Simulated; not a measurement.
# WC: single-point calculation

WC (P-6m2, 2 atoms in the cell), computed with DFT, PBE, plane waves, PAW, no spin polarisation.

The structure derives from an entry of the Crystallography Open Database.

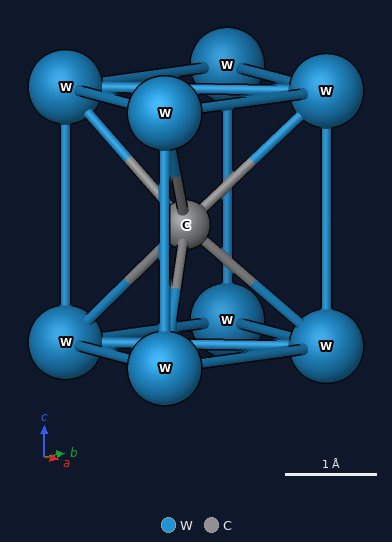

The input geometry (ball-and-stick view of the cell of the calculation, seen slightly off an axis). An atom can appear more than once, as a periodic image.

Input
```yaml
crystal:
  lattice:
    - [2.900990048456, 0.0, 9.045805406343e-21]
    - [-1.450495024228, 2.512331078089, -4.522902703171e-21]
    - [8.822813592294e-21, -1.821580167609e-34, 2.828046128293]
  atoms:
    - { symbol: W, position: [-3.700743415525e-17, -1.226752076608e-33, -9.651049346533e-36] }
    - { symbol: C, position: [0.6666666666667, 0.3333333333333, 0.5] }
basis:
  ecutwfc: 420
  ecutrho_ratio: 4
  xc_grid: 3
kpoints:
  mp_grid: { grid: [10, 10, 8] }
hamiltonian:
  xc: pbe
scf:
  occupations: { method: gaussian, width: 0.05 }
output:
  forces: true
  stress: true
```

Machine: 4 threads of Arm Neoverse V1, 24 GiB of memory available, shared host.

Run as:
```bash
dft run input.yaml --threads 4 --pin off --max-ram 8192MiB --backend cpu --events-out ev --progress --plain --runs-dir out
```

The program's output
```
Engine: dft, aarch64-unknown-linux-gnu
Pseudopotentials: kind: paw
Pseudopotential: W, paw, valence charge 14, recommended cutoff 420 eV (normal), W.paw
Pseudopotential: C, paw, valence charge 4, recommended cutoff 420 eV (normal), C.paw
Functional definition: PBE
  parameter kappa = 0.804
  parameter beta = 0.06672455060314922
  exchange = pbe_x(kappa = kappa, mu = beta*pi^2/3)
  correlation = pbe_c(beta = beta)
Crystal: 2 atoms, lattice volume = 20.611 Å³
Basis set: ecut = 420 eV, 405 PW (Γ), exchange–correlation on 60×60×60 points (27 copies of the dense FFT grid, shifted against one another)
Bands: 13, of which v1, the nominal top of the filled ones, is band 9 counted from 1 (8 counted from 0)
Symmetry: 12 space group operations
Space group: P-6m2 (ITA 187), of the structure as read, at distance tolerance 2.7e-5 Å
k-points: 70 of 800 (time reversal used)
Non-local potential: W, projectors of the file, l = 0: 3, l = 1: 2, l = 2: 2, l = 3: 1
Non-local potential: C, projectors of the file, l = 0: 2, l = 1: 2, l = 2: 1
PAW form: soft (Blöchl's): semilocal exchange-correlation on the pseudo side does not see the compensation charge
PAW one-centre angular grid: W, 590 points (default); XC on 64 Gauss nodes
PAW one-centre angular grid: C, 110 points (default); XC on 64 Gauss nodes
Initial density: superposition of atomic densities (neutral atoms: chi_scale 0, normalization atom), corrected by the library's trained network
Initial wavefunctions: pseudopotential atomic-orbital guess
Functional: x = pbe(κ = 0.804, μ = 0.2195149727645171), c = pbe(β = 0.06672455060314922)
SCF iter   1: F=—  HF=-10636.049092 eV  |F-HF|=—  |Δ(HF+E_count)|=         —  Δρ=7.11e-3  dr2=2.42e-3  ethr=1.77e-3  ⟨swp⟩=5.8  Hψ=4551  notcnv=0
preconditioner: auto → none  [insulator: Δε(μ)=0.171 eV  Ē_g=10.162 eV  σ=0.050 eV  W_gap=0.56  n_scr=8 (ndim 8)  ℏωp=25.9 eV  f_vac=0.000  D(μ)=0.34/eV (n_scr^D=0)  ε∞_Penn≈7.5]
SCF iter   2: F=—  HF=-10636.051755 eV  |F-HF|=—  |Δ(HF+E_count)|=   2.66e-3  Δρ=3.62e-3  dr2=5.60e-4  ethr=1.34e-5  ⟨swp⟩=2.0  Hψ=1755  notcnv=0
SCF iter   3: F=—  HF=-10636.052687 eV  |F-HF|=—  |Δ(HF+E_count)|=   9.31e-4  Δρ=2.75e-4  dr2=1.14e-5  ethr=3.11e-6  ⟨swp⟩=2.0  Hψ=1252  notcnv=0
SCF iter   4: F=—  HF=-10636.052687 eV  |F-HF|=—  |Δ(HF+E_count)|=   5.45e-7  Δρ=6.72e-5  dr2=2.94e-7  ethr=6.33e-8  ⟨swp⟩=2.1  Hψ=1446  notcnv=0
iter 5 did not close the SCF: its close was put off for the readings that it lacked (scf_convergence_deferred on its scf_iter line)
SCF iter   5: F=-10636.052687 eV  HF=-10636.052687 eV  |F-HF|=1.21e-9  |Δ(HF+E_count)|=   2.74e-7  Δρ=5.85e-6  dr2=2.45e-9  ethr=1.63e-9  ⟨swp⟩=2.6  Hψ=1463  notcnv=0
SCF iter   6: F=-10636.052687 eV  HF=-10636.052687 eV  |F-HF|=3.64e-11  |Δ(HF+E_count)|=   1.62e-9  Δρ=8.45e-7  dr2=1.03e-10  ethr=1.36e-11  ⟨swp⟩=1.3  Hψ=2790  notcnv=0
SCF 1 converged in 6 iterations: F = -10636.052687 eV  dr2 = 1.03e-10
  greatest PAW one-centre occupation: 1.000 electrons in one spin orbital (limit 2), on the W atom at site 0 (counted from 0), in its partial waves of l = 0
```

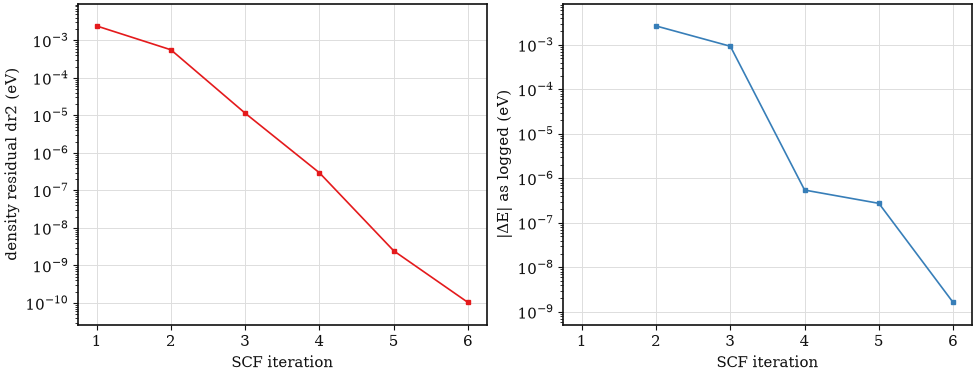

Convergence of the self-consistent field: density residual dr2 and size of the energy change against the SCF iteration. The residual falls at every step.

```
SCF converged after 6 iterations
Free energy (F): -10636.052687 eV
Harris-Foulkes:  -10636.052687 eV  (|F-HF|=3.64e-11)
Internal energy: -10636.052270 eV  (E = F + TS)
E sigma→0 (E₀):  -10636.052478 eV
Entropy (-TS):   -0.000418 eV (-0.209 meV/atom)
Fermi energy:    20.761042 eV
--- Per-component energies (eV) ---
  E_band       = -55.701318
  E_kinetic    = 542.667757
  E_local      = -659.841366  (includes V_loc(G=0)·N_el)
  E_nonlocal   = 25.526470
  E_hartree    = 233.906492
  E_xc         = -316.791682
  E_vxc        = -300.756710  (∫ρ·V_xc dr)
  E_paw        = -8661.208115  (= ΣΔE_a)
  E_vpaw       = -131.110661  (= ΣTr[D̂ρ^β])
  E_aug_tail   = -0.000061  (compensation charges beyond the density's cutoff)
  E_ewald      = -1800.311765
  E_smearing   = -0.000418  (= −TS)
  E_closure    = -0.000000  (closes the sum)
  Σ components = -10636.052687   (vs F -10636.052687, Δ=0.00e0)
--- Forces (eV/Å), atoms counted from 1 ---
  atom   1  W      0.00000000     0.00000000     0.00000000
  atom   2  C      0.00000000     0.00000000    -0.00000000
  max |Σ_I F_I| component: 5.18e-16 eV/Å
--- Stress (GPa, compression-positive) ---
        8.440629       0.000000       0.000000
        0.000000       8.440629      -0.000000
        0.000000      -0.000000       8.438020
  P = ⅓ Tr σ = 8.4398 GPa (84.398 kbar)
```

Summary

| quantity | value |
| --- | --- |
| outcome | converged |
| space group (tolerance 0.01 Å) | P-6m2 (187) |
| electrons treated | 18 |
| free energy | −10636.0527 eV |
| Fermi energy | 20.761 eV |
| pressure | 8.44 GPa |
| largest force (length of the vector) | under 0.001 eV/Å |
| wall time | 0.63 s (CPU time 2.1 s) |
| peak memory | 0.26 GiB |

Remarks

Settings chosen away from the usual ones: basis.xc_grid = 3. Spin–orbit coupling is left out, which matters for W. The cell is under a pressure of 8.4 GPa at this level, so it is not at its equilibrium volume.
